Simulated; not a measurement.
# Ta₂N: crystal structure

Ta₂N, trigonal, space group P3̄1m (No. 162); a = 5.291 Å and c = 4.932 Å. The picture shows the structure after relaxing cell and atoms with r²SCAN.

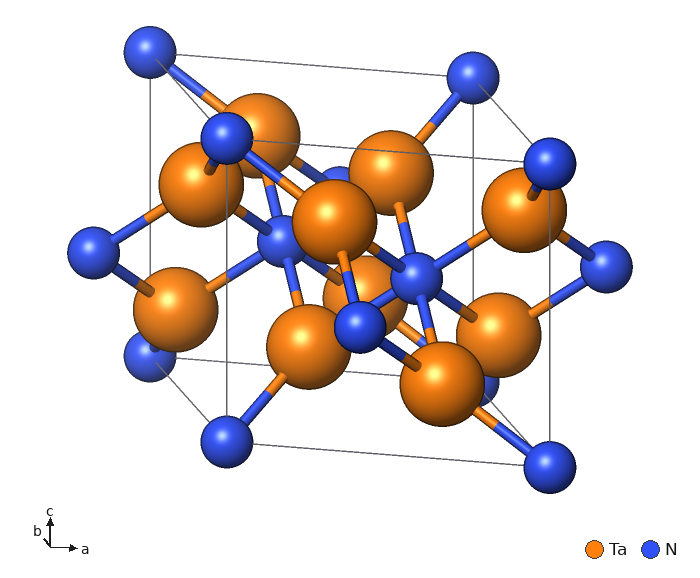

Thin lines mark the conventional cell. Atoms beyond the cell are drawn where they complete the neighbours of those inside.

Each Ta has three N neighbours, 2.14–2.16 Å away. Each N is bound to six Ta. The bonds link all atoms into one three-dimensional net.

With 3 formula units in a cell of 119.6 Å³ the density is 15.66 g/cm³. The structure is taken as given: this run doesn't tell whether it is the form that the compound takes at room conditions.

Measured cost: 76 s on 4 threads of Arm Neoverse V1, shared host (cell relaxation, r2SCAN, Ta2N, 9 atoms, k-mesh 9×9×8, cutoff 500 eV).
